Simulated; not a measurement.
**CH8BClSi2: inputs that go wrong**

3 inputs were typed for CH8BClSi2. Each is run as it stands; the log then has to tell whether the result can be used.

Program: an electronic-structure code, Gaussian basis. Level of theory: the settings change from run to run. These are calculated values, not measurements.

## Step 1: The molecule

The structure was relaxed beforehand with PBE0-D4 in a triple-zeta def2 set.

SMILES `C[SiH](Cl)B[SiH3]`, 13 atoms, charge 0, spin multiplicity 1.

Atoms are counted from 1 here; the program's logs count them from 0.

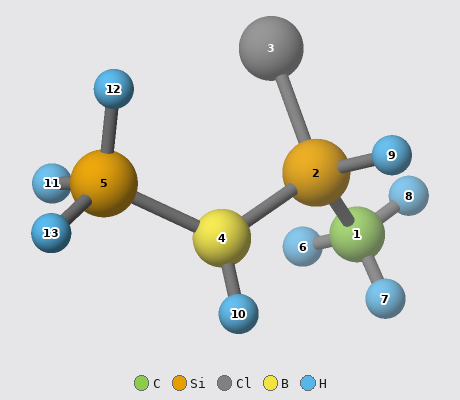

The structure; carbon green, silicon amber, chlorine grey, boron yellow, hydrogen blue; atoms are numbered from 1 in the order of the file.

## Step 2: Attempt 1

Contents of in.yaml:

```yaml
crystal:
  periodic: [false, false, false]
  atoms:
    - {symbol: C, position_ang: [-2.118887, 0.654906, 0.881982]}
    - {symbol: Si, position_ang: [-0.295059, 0.285233, 1.039126]}
    - {symbol: Cl, position_ang: [-0.097416, -1.648815, 1.766019]}
    - {symbol: B, position_ang: [0.727837, 0.530198, -0.665865]}
    - {symbol: Si, position_ang: [1.901705, -0.895278, -1.443737]}
    - {symbol: H, position_ang: [-2.589289, -0.004431, 0.149747]}
    - {symbol: H, position_ang: [-2.264630, 1.689672, 0.561435]}
    - {symbol: H, position_ang: [-2.618405, 0.512076, 1.842341]}
    - {symbol: H, position_ang: [0.325590, 1.178749, 2.060882]}
    - {symbol: H, position_ang: [0.577535, 1.577751, -1.229614]}
    - {symbol: H, position_ang: [0.953908, -1.894009, -2.026400]}
    - {symbol: H, position_ang: [2.702331, -1.583380, -0.395346]}
    - {symbol: H, position_ang: [2.815180, -0.437270, -2.525669]}
basis:
  gaussian: {orbitals: def2-TZVPPP}
hamiltonian: {xc: {name: B3LYP5}, pseudopotentials: {relativity: scalar}}
```

The run is started by

```bash
> dft run in.yaml --threads 4 --pin off --events-out ev --progress --plain --max-ram 10444MiB
```

The log of the run:

```text
Error: <dir> can't be read: No such file or directory (os error 2)
```

It took 0.05 s on 4 threads of Arm Neoverse V1, shared host.

Diagnosis: Nothing was computed: the input was turned down at the start. Its message: «<dir> can't be read: No such file or directory (os error 2)» The basis set isn't in the library under that name. Fix: choose a basis that the program's library holds for every element.

## Step 3: Attempt 2

Contents of in.yaml:

```yaml
crystal:
  periodic: [false, false, false]
  atoms:
    - {symbol: C, position_ang: [-2.073079, 0.639463, 0.912095]}
    - {symbol: Si, position_ang: [-0.342148, 0.308839, 1.015819]}
    - {symbol: Cl, position_ang: [-0.080581, -1.676946, 1.774440]}
    - {symbol: B, position_ang: [0.705581, 0.535890, -0.630005]}
    - {symbol: Si, position_ang: [1.944149, -0.893137, -1.439272]}
    - {symbol: H, position_ang: [-2.608019, 0.039925, 0.130860]}
    - {symbol: H, position_ang: [-2.269024, 1.713091, 0.623420]}
    - {symbol: H, position_ang: [-2.662156, 0.490612, 1.817954]}
    - {symbol: H, position_ang: [0.344138, 1.143828, 2.103977]}
    - {symbol: H, position_ang: [0.564307, 1.590154, -1.196748]}
    - {symbol: H, position_ang: [0.939690, -1.902888, -2.026188]}
    - {symbol: H, position_ang: [2.654482, -1.637554, -0.339938]}
    - {symbol: H, position_ang: [2.781110, -0.436293, -2.503382]}
basis:
  gaussian: {orbitals: "6-311G**"}
total_charge: -1
magnetization: {spin_polarized: true, initial_magnetization: 1}
hamiltonian: {xc: {name: r2SCAN50}}
output: {forces: true}
```

The command is unchanged.

The log of the run:

```text
Error: <dir> can't be read: No such file or directory (os error 2)
```

It took 0.05 s on 4 threads of Arm Neoverse V1, shared host.

Diagnosis: Nothing was computed: the input was turned down at the start. The line that matters: «<dir> can't be read: No such file or directory (os error 2)» The program finds no basis under the name given. Fix: choose a basis that the program's library holds for every element. The input also asks for charge -1 and multiplicity 2, not those of the species named; set them back first. Its coordinates are also moved off the relaxed structure.

## Step 4: Attempt 3

Contents of in.yaml:

```yaml
crystal:
  periodic: [false, false, false]
  atoms:
    - {symbol: C, position_ang: [-2.034132, 0.628710, 0.846702]}
    - {symbol: Si, position_ang: [-0.283257, 0.273824, 0.997561]}
    - {symbol: Cl, position_ang: [-0.093519, -1.582862, 1.695378]}
    - {symbol: B, position_ang: [0.698724, 0.508990, -0.639230]}
    - {symbol: Si, position_ang: [1.825637, -0.859467, -1.385987]}
    - {symbol: H, position_ang: [-2.485717, -0.004253, 0.143757]}
    - {symbol: H, position_ang: [-2.174045, 1.622085, 0.538978]}
    - {symbol: H, position_ang: [-2.513669, 0.491593, 1.768648]}
    - {symbol: H, position_ang: [0.312567, 1.131599, 1.978447]}
    - {symbol: H, position_ang: [0.554434, 1.514641, -1.180429]}
    - {symbol: H, position_ang: [0.915751, -1.818249, -1.945344]}
    - {symbol: H, position_ang: [2.594238, -1.520045, -0.379532]}
    - {symbol: H, position_ang: [2.702573, -0.419780, -2.424643]}
basis:
  gaussian: {orbitals: def2-mTZVP, fitting: {mean_field: cc-pVTZ-jkfit}}
total_charge: 3
magnetization: {spin_polarized: true, initial_magnetization: 1}
hamiltonian: {xc: {name: r2SCAN}}
```

Launched as before.

The log of the run:

```text
Functional definition: r2SCAN
  name "r2SCAN"
  cite "Furness, Kaplan, Ning, Perdew & Sun, J. Phys. Chem. Lett. 11, 8208 (2020) doi:10.1021/acs.jpclett.0c02405"
  cite "Furness, Kaplan, Ning, Perdew & Sun, J. Phys. Chem. Lett. 11, 9248 (2020) doi:10.1021/acs.jpclett.0c03077"
  parent r2scan
  parameter k0 = 0.174
  parameter k1 = 0.065
  parameter a1 = 4.9479
  exchange = r2scan_x(k0 = k0, k1 = k1, a1 = a1)
  correlation = r2scan_c
761 factors; integrals over basis functions are off by at most 2.6e-1 eV
mean field evaluation 1: about -30026.1142 eV, gradient 7.6e1 eV
mean field evaluation 2: about -29412.1188 eV, gradient 2.3e2 eV
mean field evaluation 4: about -29994.8942 eV, gradient 7.5e1 eV
mean field evaluation 8: about -30070.8307 eV, gradient 1.2e1 eV
mean field evaluation 16: about -30072.7805 eV, gradient 8.3e-1 eV
mean field evaluation 32: about -30072.8178 eV, gradient 6.3e-3 eV
mean field evaluation 64: about -30072.5900 eV, gradient 1.0e0 eV
mean field evaluation 96: about -30071.3910 eV, gradient 8.0e0 eV
mean field evaluation 128: about -30072.7596 eV, gradient 1.1e0 eV
mean field evaluation 160: about -30071.4658 eV, gradient 2.6e0 eV
mean field evaluation 192: about -30072.8163 eV, gradient 1.2e0 eV
mean field -30072.88614243 eV, -1105.1581816000 hartree, gradient 4.3e-6 eV, S^2 1.602136; 12 other end points of the search recorded, 0 dependent functions left out
reference -30072.88616145 eV, -1105.1581822991 hartree; 31, 30 occupied and 97, 98 virtual orbitals, 761 factors
Total energy: -30072.88616145 eV, -1105.1581822991 hartree
```

Wall time 48 s (4 threads of Arm Neoverse V1, shared host).

What is wrong: The run converged, but a converged run isn't a right one. The charge is far from anything that the molecule holds. The typed spin has to follow the charge. Its coordinates are also moved off the relaxed structure (shortest distance 1.05 Å, against 1.09 Å), and have to be restored too. It asks for charge +3; the species has 0. Its energy belongs to another ion. Fix: type the charge that the molecule really has.

## Step 5: How the tries ended

```tsv
attempt	level	ended	cause	time
1	B3LYP5/def2-TZVPPP	refused	the basis set isn't in the library under that name	0.05 s
2	r2SCAN50/6-311G**	refused	the program finds no basis under the name given	0.05 s
3	r2SCAN/def2-mTZVP	converged	the charge is far from anything that the molecule holds	48 s
```

**Reading.** 2 refused, 1 converged. A refusal costs next to no computing time. The dangerous case is the input that converges on a wrong geometry, charge, spin, basis or grid: often only a look at the input shows it.
